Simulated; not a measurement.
**VMo(001) (Cmmm bulk, the cell from a database of computed structures, not from a measurement, 7 atomic planes (those closer than 0.6 Å count as one), 13 Å, V-terminated, slab composition V4Mo3): images, spectra and barriers**

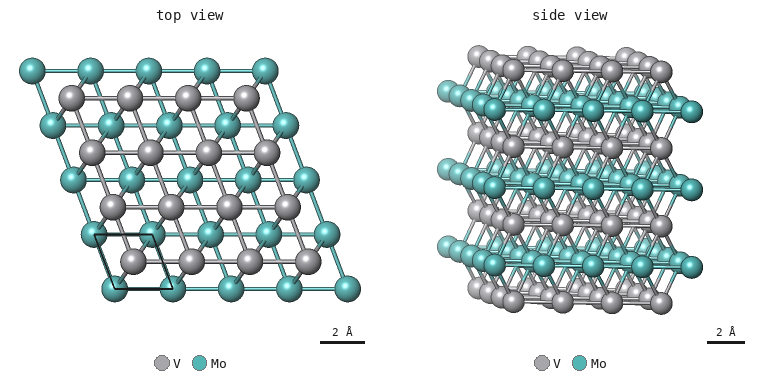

The relaxed structure from above and from the side.

Computed with DFT PBE, scalar-relativistic, plane waves, PAW. Cutoff 420 eV, 20 × 20 k-points, Gaussian smearing 0.1 eV, dipole correction. The slab is a cut without reconstruction beyond its cell, at the source's lattice constants, with its lower half held fixed and the rest relaxed. No spin polarisation (the relaxation was started with spin and lost its moment; a magnetic state may still lie lower). The run warns that the functional's potential is rough in the thin density of the vacuum, where the tip is; weak contrasts and barriers may feel it.

Images follow the Tersoff–Hamann model: the current is the local density of the sample's states between the Fermi level and the bias, at the tip's centre. Bias windows are sharp sums over the levels of the k mesh.

```
CELL_PARAMETERS angstrom
2.70361 0.00000 0.00000
-0.95542 2.52917 0.00000
0.00000 0.00000 32.68704
ATOMIC_POSITIONS crystal
V 0.50000 0.50000 0.30593
Mo 0.00000 0.00000 0.37062
V 0.50000 0.50000 0.43531
Mo 0.00000 0.00000 0.50039
V 0.50000 0.50000 0.56547
Mo 0.00000 0.00000 0.63107
V 0.50000 0.50000 0.69361
```

Part 1: One image

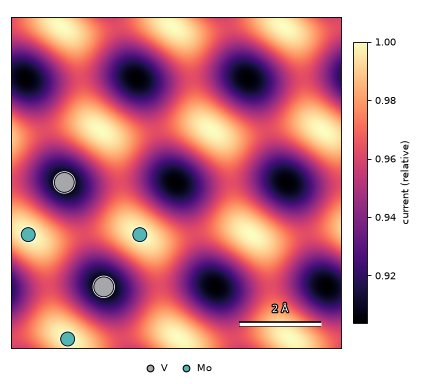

Constant-height image 3.5 Å above the topmost atom of this surface, sample bias −1.00 V. The atoms seen from above are drawn over one corner (deeper ones smaller).

**What lies under the maxima and minima of this image?**

The brightest spots lie over the sites above the Mo atoms 2.0 Å below the top plane; the darkest points are over the top V atoms. The brightest point carries 1.1 times the current of the darkest. So weak a contrast (1.11 times) depends on the k-mesh and on the tip.

Part 2: Approach curves

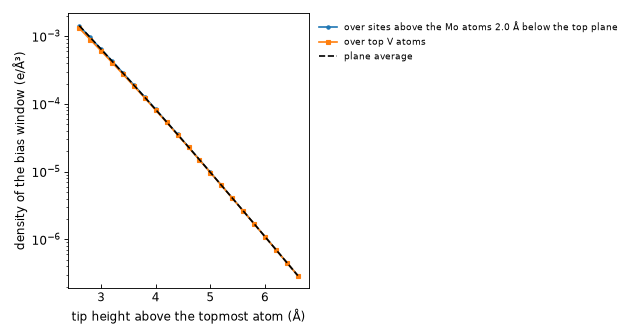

Approach curves over this surface at a sample bias of +0.50 V.

**How fast does the current decay, and what apparent barrier height does that imply?**

Near 4 Å the plane average falls as exp(−2.10 z/Å), a factor of 8.1 per ångström, which gives an apparent barrier of 4.2 eV (0.952 eV Å² times the slope squared). The vacuum level lies 4.51 eV above zero bias. The upper edge of the window lies 4.01 eV under it. The curve is still bending at 4 Å, since the potential hasn't yet risen to the vacuum level: further out the slope reaches 2.20 per Å, an apparent barrier of 4.6 eV. That far value is above 4.01 eV. At 4 Å the 0.25 eV of states nearest the upper edge carry 56 % of the density.

Part 3: Barrier map

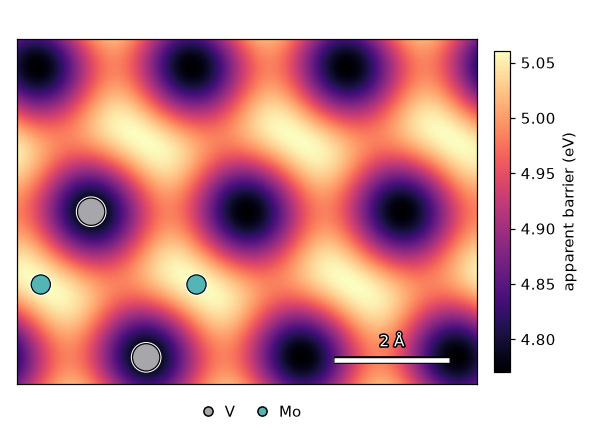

Map of the apparent barrier height, 0.952 eV Å² × (d ln I/dz)², 4.2 Å above this surface at −0.25 V; lighter colours are higher.

**Where is the apparent barrier highest and lowest, and over what range?**

It is highest, 5.1 eV, over the sites above the Mo atoms 2.0 Å below the top plane, and lowest, 4.8 eV, over the top V atoms. The vacuum level lies 4.51 eV above zero bias.

Part 4: Bias series

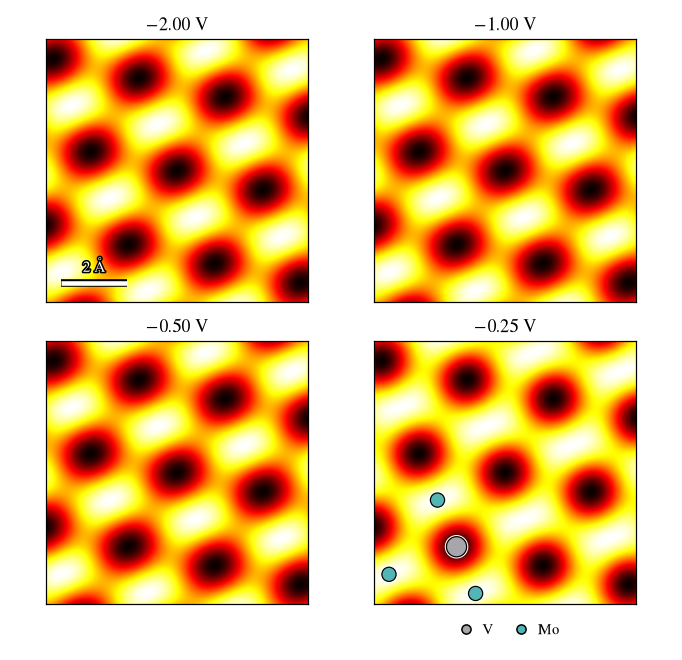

Constant-current images of this surface at 4 sample biases, each on its own colour scale; the last has the atoms seen from above drawn over one corner (deeper ones smaller).

**How do the images change with bias?**

| bias | set point (e/Å³) | corrugation | brightest over |
| --- | --- | --- | --- |
| −2.00 V | 4.7 × 10⁻⁴ | 5 pm | sites above the Mo atoms 2.0 Å below the top plane |
| −1.00 V | 4.3 × 10⁻⁴ | 5 pm | sites above the Mo atoms 2.0 Å below the top plane |
| −0.50 V | 3.1 × 10⁻⁴ | 4 pm | sites above the Mo atoms 2.0 Å below the top plane |
| −0.25 V | 1.1 × 10⁻⁴ | 6 pm | sites above the Mo atoms 2.0 Å below the top plane |

The slab has states at the Fermi level, so this model gives a current down to small biases. Its work function (top face) is 4.51 eV.

The weakest contrasts here depend on the k mesh and on the tip.

Time and hardware: of two timed runs behind this (inputs of 7 atoms), the shorter took 6.2 min of wall time and the longer 6.4 min, on 2 threads of Arm Neoverse N1. Of these: PBE relaxation, 6.4 min. Launch command: `dft run input.yaml --threads 2 --pin off --max-ram 4423MiB --backend cpu --events-out ev --progress --plain --runs-dir out`. The hosts were shared, and the program was a development build.
